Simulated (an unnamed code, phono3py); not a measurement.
# CaF2 (Fluorite, Fm-3m): solver, mesh and scattering choices in phono3py

The second- and third-order constants of CaF2 (Fluorite) come from an earlier supercell run; what does phono3py make of them?

Experimental results on record:
- thermal conductivity 9.76 W/m/K near room temperature (given in “Predicting the lattice thermal conductivity of solids by solving the Boltzmann transport equation: AFLOW - AAPL an automated, accurate and efficient framework”, 2017, arXiv:1611.05481)

Main program and level: the unnamed code and phono3py 4.10.0; DFT r2SCAN, scalar-relativistic, plane waves, PAW; PAW set soft_1, in the first sound run; inputs show where later runs differ.

## 1. Starting point

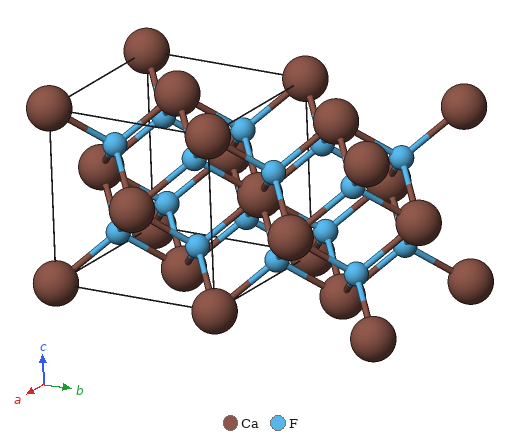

The cell as given, slightly off an axis (calcium brown, fluorine blue). 1×2×1 cells are drawn. This picture shows the conventional cell, with its axes. Some periodic images of atoms are drawn too.

## 2. Where the constants come from

The input, input.yaml:

```yaml
crystal:
  lattice:
    - [0.0, 2.7202378073, 2.7202378073]
    - [2.7202378073, 0.0, 2.7202378073]
    - [2.7202378073, 2.7202378073, 0.0]
  atoms:
    - { symbol: Ca, position: [0.0, 0.0, 0.0] }
    - { symbol: F, position: [0.25, 0.25, 0.25] }
    - { symbol: F, position: [0.75, 0.75, 0.75] }
kpoints:
  mp_grid: { grid: [6, 6, 6] }
hamiltonian:
  xc: r2scan
  pseudopotentials: { kind: paw, paw: { folder: soft_1 } }
scf:
  occupations: { method: fixed }
  lower_state_search: "off"
output:
  eigenvalues: true
phonons:
  method: fd
  dielectric: true
  qmesh: [6, 6, 6]
  temperatures: { t_max: 1000, t_step: 50 }
  qpath:
    path:
      - [[0.0, 0.0, 0.0], [0.5, 0.0, 0.5], [0.5, 0.25, 0.75], [0.375, 0.375, 0.75], [0.0, 0.0, 0.0], [0.5, 0.5, 0.5], [0.625, 0.25, 0.625], [0.5, 0.25, 0.75], [0.5, 0.5, 0.5], [0.375, 0.375, 0.75]]
      - [[0.625, 0.25, 0.625], [0.5, 0.0, 0.5]]
    npoints: 10
  third_order: { supercell: [3, 3, 3], pair_cutoff: 4.611 }
  lattice_thermal_conductivity:
    qmesh: [19, 19, 19]
    temperatures: [100.0, 150.0, 200.0, 300.0, 400.0, 500.0, 600.0, 800.0]
    isotope_mass_variance: [{ species: Ca, variance: 0.0002976 }, { species: F, variance: 0.0 }]
    solution: relaxation_time
```

Launch:

```console
> dft run input.yaml --threads 18 --pin off --max-ram 92160MiB --backend cuda --events-out ev --progress --plain --runs-dir out --max-vram 78GiB
```

The job ended after 13 min (1 × NVIDIA GB200 with 18 threads of Arm Neoverse V2, shared host; peak memory 2.2 GiB; 27 min of CPU time).

This step gave:

```yaml
highest_frequency: 474.3 cm⁻¹
kappa_at_300_k_relaxation_time: 12.14 W/m/K
dipole_term: run
third_order_blocks: 2139
```

## 3. Relaxation-time solution

The base run: each mode relaxes on its own with natural isotopes, and rates are split into normal and umklapp parts.

This step: DFT r2SCAN, scalar-relativistic, plane waves, PAW; PAW set soft_1; phono3py on the unnamed code's force constants (phono3py 4.10.0).

The input, phono3py.yaml:

```yaml
phono3py:
  version: "4.10.0"
  frequency_unit_conversion_factor: 15.633302
  symmetry_tolerance: 1.00000e-05

physical_unit:
  atomic_mass: "AMU"
  length: "angstrom"

space_group:
  type: "Fm-3m"
  number: 225
  Hall_symbol: "-F 4 2 3"

primitive_matrix:
- [  1.000000000000000,  0.000000000000000,  0.000000000000000 ]
- [  0.000000000000000,  1.000000000000000,  0.000000000000000 ]
- [  0.000000000000000,  0.000000000000000,  1.000000000000000 ]

supercell_matrix:
- [   3,   0,   0 ]
- [   0,   3,   0 ]
- [   0,   0,   3 ]

# [primitive_cell block left out]
unit_cell:
  lattice:
  - [     0.000000000000000,     2.720237807300000,     2.720237807300000 ] # a
  - [     2.720237807300000,     0.000000000000000,     2.720237807300000 ] # b
  - [     2.720237807300000,     2.720237807300000,     0.000000000000000 ] # c
  points:
  - symbol: Ca # 1
    coordinates: [  0.000000000000000,  0.000000000000000,  0.000000000000000 ]
    mass: 40.078000
    reduced_to: 1
  - symbol: F # 2
    coordinates: [  0.250000000000000,  0.250000000000000,  0.250000000000000 ]
    mass: 18.998403
    reduced_to: 2
  - symbol: F # 3
    coordinates: [  0.750000000000000,  0.750000000000000,  0.750000000000000 ]
    mass: 18.998403
    reduced_to: 3

# [supercell block left out]
phonon_supercell_matrix:
- [   6,   0,   0 ]
- [   0,   6,   0 ]
- [   0,   0,   6 ]

# [phonon_primitive_cell block left out]
# [phonon_supercell block left out]
nac:
  born_effective_charge:
  - # 1 (Ca)
    - [  2.344239442536010,  0.000000000000000,  0.000000000000000 ]
    - [  0.000000000000000,  2.344239442536010,  0.000000000000000 ]
    - [  0.000000000000000,  0.000000000000000,  2.344239442536010 ]
  - # 2 (F)
    - [ -1.172119721268005,  0.000000000000000,  0.000000000000000 ]
    - [  0.000000000000000, -1.172119721268005,  0.000000000000000 ]
    - [  0.000000000000000,  0.000000000000000, -1.172119721268005 ]
  - # 3 (F)
    - [ -1.172119721268005,  0.000000000000000,  0.000000000000000 ]
    - [  0.000000000000000, -1.172119721268005,  0.000000000000000 ]
    - [  0.000000000000000,  0.000000000000000, -1.172119721268005 ]
  dielectric_constant:
    - [  2.190861167257625,  0.000000000000000,  0.000000000000000 ]
    - [  0.000000000000000,  2.190861167257625,  0.000000000000000 ]
    - [  0.000000000000000,  0.000000000000000,  2.190861167257626 ]
  unit_conversion_factor: 14.399645
```

Launch:

```console
> phono3py phono3py.yaml --mesh 19 19 19 --br --isotope --nu --ts 100 150 200 300 400 500 600 800
```

The log of the run:

```text
Rust backend (phonors) using rayon (8 threads).
Running in phono3py.load mode.
Spglib version 2.8.0
----------------------------- General settings -----------------------------
Run mode: conductivity-RTA
HDF5 data compression filter: gzip
Crystal structure was read from "phono3py.yaml".
Supercell (dim): [3 3 3]
Phonon supercell (dim-fc2): [6 6 6]
Primitive matrix:
  [1. 0. 0.]
  [0. 1. 0.]
  [0. 0. 1.]
Spacegroup: Fm-3m (225)
Use -v option to watch primitive cell, unit cell, and supercell structures.
NAC parameters were read from "phono3py.yaml".
fc3 was read from "fc3.hdf5".
fc2 was read from "fc2.hdf5".
----------------------------- Force constants ------------------------------
Max drift of fc3: -0.00000600 (xyz) -0.00000600 (xyz) -0.00000600 (xyz)
Max drift of fc2: -0.00002600 (zz) -0.00002600 (zz)
--------------------------- Calculation settings ---------------------------
Non-analytical term correction (NAC): True
NAC unit conversion factor:  14.39964
BZ integration: Tetrahedron-method
Temperature:  100.0  150.0  200.0  300.0  400.0 ... 800.0
Cutoff frequency: 0.01
Mesh sampling: [ 19 19 19 ]
Generating grid system ... [ 19 19 19 ]
fc3-r2q-transformation over three atoms: True
--------------------------- Phonon calculations ----------------------------
Use NAC by Gonze et al. (no real space sum in current implementation)
  PRB 50, 13035(R) (1994), PRB 55, 10355 (1997)
  G-cutoff distance: 1.21, Number of G-points: 307, Lambda: 0.19
Running harmonic phonon calculations...
-------------------- Lattice thermal conductivity (RTA) --------------------
Running heat capacity calculations...
Running velocity calculations...
Running isotope scattering calculations with tetrahedron method...
======================= Grid point 0 (1/220) =======================
q-point: ( 0.00  0.00  0.00)
Boundary mean free path (millimeter): 1000.000
Mass variance parameters: 2.98e-04 0.00e+00 0.00e+00
Number of triplets: 220
Frequency     group velocity (x, y, z)     |gv|
  -0.010   (   0.000    0.000    0.000)    0.000
  -0.010   (   0.000    0.000    0.000)    0.000
  -0.010   (   0.000    0.000    0.000)    0.000
   7.873   (   0.000    0.000    0.000)    0.000
   7.873   (   0.000    0.000    0.000)    0.000
   7.873   (   0.000    0.000    0.000)    0.000
   9.834   (   0.000    0.000    0.000)    0.000
   9.834   (   0.000    0.000    0.000)    0.000
   9.834   (   0.000    0.000    0.000)    0.000
======================= Grid point 1 (2/220) =======================
q-point: ( 0.05  0.00  0.00)
Boundary mean free path (millimeter): 1000.000
Mass variance parameters: 2.98e-04 0.00e+00 0.00e+00
Number of triplets: 670
Frequency     group velocity (x, y, z)     |gv|
   0.675   ( -23.115   23.115   23.115)   40.037
   0.675   ( -23.115   23.115   23.115)   40.037
   1.090   ( -37.459   37.459   37.459)   64.881
   7.877   (  -0.266    0.266    0.266)    0.461
   7.877   (  -0.266    0.266    0.266)    0.461
   9.816   (   1.259   -1.259   -1.259)    2.181
   9.816   (   1.259   -1.259   -1.259)    2.181
[...]
[217 grid points left out]
======================= Grid point 1647 (220/220) =======================
q-point: (-0.26  0.47  0.21)
Boundary mean free path (millimeter): 1000.000
Mass variance parameters: 2.98e-04 0.00e+00 0.00e+00
Number of triplets: 1810
Frequency     group velocity (x, y, z)     |gv|
[...]
5.137   (  -8.952   -6.265    0.000)   10.927
   5.987   (   9.090    0.703   -0.000)    9.117
   7.687   (  -6.575   29.410   -0.000)   30.136
   7.883   (   1.026  -11.091    0.000)   11.138
   8.262   (   1.518   16.963   -0.000)   17.031
   8.552   (  -1.793  -33.168    0.000)   33.217
  10.634   (   2.132    2.598   -0.000)    3.361
  11.374   (   0.540   -2.044    0.000)    2.114
=================== End of collection of collisions ===================
----------- Thermal conductivity (W/m-k) with tetrahedron method -----------
#  T(K)        xx         yy         zz         yz         xz         xy
  100.0      43.828     43.828     43.828     -0.000     -0.000      0.000
  150.0      24.730     24.730     24.730     -0.000     -0.000      0.000
  200.0      17.747     17.747     17.747     -0.000     -0.000      0.000
  300.0      11.563     11.563     11.563     -0.000     -0.000      0.000
  400.0       8.625      8.625      8.625     -0.000     -0.000      0.000
  500.0       6.887      6.887      6.887     -0.000     -0.000      0.000
  600.0       5.735      5.735      5.735     -0.000     -0.000      0.000
  800.0       4.299      4.299      4.299     -0.000     -0.000      0.000

Thermal conductivity related properties were written into
"kappa-m191919.hdf5".
Summary of calculation was written in "phono3py.yaml".
```

The job ended after 86 s (8 threads; peak memory 0.17 GiB; 10 min of CPU time).

This step gave:

```yaml
kappa_at_300_k: 11.56 W/m/K
kappa_xx_yy_zz_at_300_k: 11.56, 11.56, 11.56 W/m/K
normal_share_of_three_phonon_scattering_at_300_k: 0.499
```

W/m/K. Kappa, by row:

| T (K) | xx | yy | zz | yz | xz | xy |
| --- | --- | --- | --- | --- | --- | --- |
| 100 | 43.83 | 43.83 | 43.83 | 0 | 0 | 0 |
| 150 | 24.73 | 24.73 | 24.73 | 0 | 0 | 0 |
| 200 | 17.75 | 17.75 | 17.75 | 0 | 0 | 0 |
| 300 | 11.56 | 11.56 | 11.56 | 0 | 0 | 0 |
| 400 | 8.625 | 8.625 | 8.625 | 0 | 0 | 0 |
| 500 | 6.887 | 6.887 | 6.887 | 0 | 0 | 0 |
| 600 | 5.735 | 5.735 | 5.735 | 0 | 0 | 0 |
| 800 | 4.299 | 4.299 | 4.299 | 0 | 0 | 0 |

Lattice thermal conductivity, xx against temperature:

| temperature (K) | lattice thermal conductivity, xx (W/m/K) |
| --- | --- |
| 100 | 43.8 |
| 150 | 24.7 |
| 200 | 17.8 |
| 300 | 11.6 |
| 400 | 8.62 |
| 500 | 6.89 |
| 600 | 5.74 |
| 800 | 4.30 |

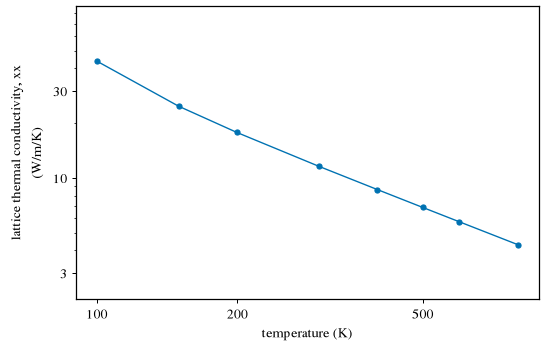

Lattice thermal conductivity, xx against temperature.

The mean scattering rate at 300 K by frequency:

| frequency (THz) | normal (1/ps) | umklapp (1/ps) |
| --- | --- | --- |
| 0.30 | - | - |
| 0.89 | 0.0349 | 0.00549 |
| 1.48 | 0.0824 | 0.0244 |
| 2.08 | 0.145 | 0.0719 |
| 2.67 | 0.21 | 0.125 |
| 3.26 | 0.252 | 0.197 |
| 3.85 | 0.261 | 0.238 |
| 4.45 | 0.338 | 0.438 |
| 5.04 | 0.345 | 0.531 |
| 5.63 | 0.275 | 0.459 |
| 6.23 | 0.323 | 0.413 |
| 6.82 | 0.364 | 0.352 |
| 7.41 | 0.362 | 0.288 |
| 8.01 | 0.361 | 0.261 |
| 8.60 | 0.407 | 0.375 |
| 9.19 | 0.453 | 0.53 |
| 9.79 | 0.514 | 0.558 |
| 10.38 | 0.404 | 0.877 |
| 10.97 | 0.889 | 1.38 |
| 11.56 | 1.02 | 1.78 |
| 12.16 | 1.76 | 2.56 |
| 12.75 | 3.19 | 2.69 |
| 13.34 | 3.2 | 2.22 |
| 13.94 | 3.7 | 1.3 |

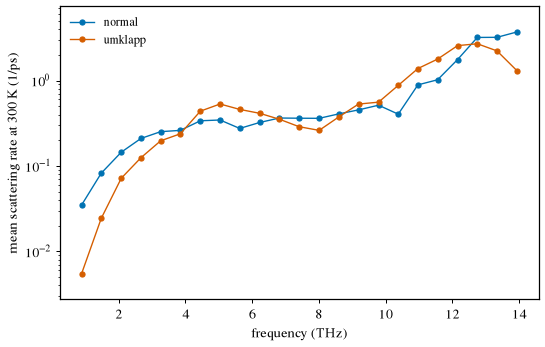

Mean scattering rate at 300 K, plotted against frequency.

The base value at 300 K is 11.6 W/(m K).

The lattice thermal conductivity, xx is 11.6 W/m/K at 300 K, going as T^-1.0 above 200 K.

## 4. Two programs, one set of constants

This step: DFT r2SCAN, scalar-relativistic, plane waves, PAW; PAW set soft_1 (unnamed code).

The unnamed code's figure includes its coherence part. Comparison, by row:

| T (K) | unnamed-code RTA (W/m/K) | phono3py RTA (W/m/K) | difference (%) |
| --- | --- | --- | --- |
| 100 | 44.47 | 43.83 | -1.44 |
| 150 | 25.29 | 24.73 | -2.21 |
| 200 | 18.31 | 17.75 | -3.06 |
| 300 | 12.14 | 11.56 | -4.78 |
| 400 | 9.211 | 8.625 | -6.36 |
| 500 | 7.479 | 6.887 | -7.92 |
| 600 | 6.333 | 5.735 | -9.44 |
| 800 | 4.907 | 4.299 | -12.39 |

## 5. Without isotopes, third order supercell 3×3×3, supercell 6×6×6

Leaving out the isotope term shows how much the natural mass disorder scatters.

This step: DFT r2SCAN, scalar-relativistic, plane waves, PAW; PAW set soft_1; phono3py on the unnamed code's force constants (phono3py 4.10.0).

phono3py.yaml is that of step 3.

Launch:

```console
> phono3py phono3py.yaml --mesh 19 19 19 --br --ts 100 150 200 300 400 500 600 800
```

The log of the run:

```text
[banner, memory and clock lines left out]
Rust backend (phonors) using rayon (8 threads).
Running in phono3py.load mode.
Spglib version 2.8.0
----------------------------- General settings -----------------------------
Run mode: conductivity-RTA
HDF5 data compression filter: gzip
Crystal structure was read from "phono3py.yaml".
Supercell (dim): [3 3 3]
Phonon supercell (dim-fc2): [6 6 6]
Primitive matrix:
  [1. 0. 0.]
  [0. 1. 0.]
  [0. 0. 1.]
Spacegroup: Fm-3m (225)
Use -v option to watch primitive cell, unit cell, and supercell structures.
NAC parameters were read from "phono3py.yaml".
fc3 was read from "fc3.hdf5".
fc2 was read from "fc2.hdf5".
----------------------------- Force constants ------------------------------
Max drift of fc3: -0.00000600 (xyz) -0.00000600 (xyz) -0.00000600 (xyz)
Max drift of fc2: -0.00002600 (zz) -0.00002600 (zz)
--------------------------- Calculation settings ---------------------------
Non-analytical term correction (NAC): True
NAC unit conversion factor:  14.39964
BZ integration: Tetrahedron-method
Temperature:  100.0  150.0  200.0  300.0  400.0 ... 800.0
Cutoff frequency: 0.01
Mesh sampling: [ 19 19 19 ]
Generating grid system ... [ 19 19 19 ]
fc3-r2q-transformation over three atoms: True
--------------------------- Phonon calculations ----------------------------
  PRB 50, 13035(R) (1994), PRB 55, 10355 (1997)
  G-cutoff distance: 1.21, Number of G-points: 307, Lambda: 0.19
Running harmonic phonon calculations...
-------------------- Lattice thermal conductivity (RTA) --------------------
Running heat capacity calculations...
Running velocity calculations...
======================= Grid point 0 (1/220) =======================
q-point: ( 0.00  0.00  0.00)
Boundary mean free path (millimeter): 1000.000
Number of triplets: 220
Frequency     group velocity (x, y, z)     |gv|
  -0.010   (   0.000    0.000    0.000)    0.000
  -0.010   (   0.000    0.000    0.000)    0.000
  -0.010   (   0.000    0.000    0.000)    0.000
   7.873   (   0.000    0.000    0.000)    0.000
   7.873   (   0.000    0.000    0.000)    0.000
   7.873   (   0.000    0.000    0.000)    0.000
   9.834   (   0.000    0.000    0.000)    0.000
   9.834   (   0.000    0.000    0.000)    0.000
   9.834   (   0.000    0.000    0.000)    0.000
======================= Grid point 1 (2/220) =======================
q-point: ( 0.05  0.00  0.00)
Boundary mean free path (millimeter): 1000.000
Number of triplets: 670
Frequency     group velocity (x, y, z)     |gv|
   0.675   ( -23.115   23.115   23.115)   40.037
   0.675   ( -23.115   23.115   23.115)   40.037
   1.090   ( -37.459   37.459   37.459)   64.881
   7.877   (  -0.266    0.266    0.266)    0.461
   7.877   (  -0.266    0.266    0.266)    0.461
   9.816   (   1.259   -1.259   -1.259)    2.181
   9.816   (   1.259   -1.259   -1.259)    2.181
[...]
[217 grid points left out]
======================= Grid point 1647 (220/220) =======================
q-point: (-0.26  0.47  0.21)
Boundary mean free path (millimeter): 1000.000
Number of triplets: 1810
Frequency     group velocity (x, y, z)     |gv|
[...]
5.137   (  -8.952   -6.265    0.000)   10.927
   5.987   (   9.090    0.703   -0.000)    9.117
   7.687   (  -6.575   29.410   -0.000)   30.136
   7.883   (   1.026  -11.091    0.000)   11.138
   8.262   (   1.518   16.963   -0.000)   17.031
   8.552   (  -1.793  -33.168    0.000)   33.217
  10.634   (   2.132    2.598   -0.000)    3.361
  11.374   (   0.540   -2.044    0.000)    2.114
=================== End of collection of collisions ===================
----------- Thermal conductivity (W/m-k) with tetrahedron method -----------
#  T(K)        xx         yy         zz         yz         xz         xy
  100.0      45.169     45.169     45.169     -0.000     -0.000      0.000
  150.0      25.181     25.181     25.181     -0.000     -0.000      0.000
  200.0      17.981     17.981     17.981     -0.000     -0.000      0.000
  300.0      11.662     11.662     11.662     -0.000     -0.000      0.000
  400.0       8.679      8.679      8.679     -0.000     -0.000      0.000
  500.0       6.922      6.922      6.922     -0.000     -0.000      0.000
  600.0       5.759      5.759      5.759     -0.000     -0.000      0.000
  800.0       4.313      4.313      4.313     -0.000     -0.000      0.000

Thermal conductivity related properties were written into
"kappa-m191919.hdf5".
Summary of calculation was written in "phono3py.yaml".
```

Run time: 80 s. Hardware: 8 threads; peak memory 0.17 GiB; 9.8 min of CPU time.

This step gave:

| Quantity | Value |
| --- | --- |
| κ at 300 K | 11.66 W/m/K |
| κ xx, yy, zz at 300 K | 11.66, 11.66, 11.66 W/m/K |

W/m/K. Kappa, by row:

| T (K) | xx | yy | zz | yz | xz | xy |
| --- | --- | --- | --- | --- | --- | --- |
| 100 | 45.17 | 45.17 | 45.17 | 0 | 0 | 0 |
| 150 | 25.18 | 25.18 | 25.18 | 0 | 0 | 0 |
| 200 | 17.98 | 17.98 | 17.98 | 0 | 0 | 0 |
| 300 | 11.66 | 11.66 | 11.66 | 0 | 0 | 0 |
| 400 | 8.679 | 8.679 | 8.679 | 0 | 0 | 0 |
| 500 | 6.922 | 6.922 | 6.922 | 0 | 0 | 0 |
| 600 | 5.759 | 5.759 | 5.759 | 0 | 0 | 0 |
| 800 | 4.313 | 4.313 | 4.313 | 0 | 0 | 0 |

κ at 300 K goes from 11.6 in the base run to 11.7 W/(m K).

[end of part 1 of 5]

[Logs are printed without paths, hosts, clocks, repeated set-up lines and the standing remarks that a program may print on its own settings, such as how far it seeks lower states.]

[Hosts, paths, dates, database ids (printed as entryN), source tags and the programs' standing remarks are cut or masked in the printed files.]

[A step with changed settings may run another functional than the one named; its input shows which.]
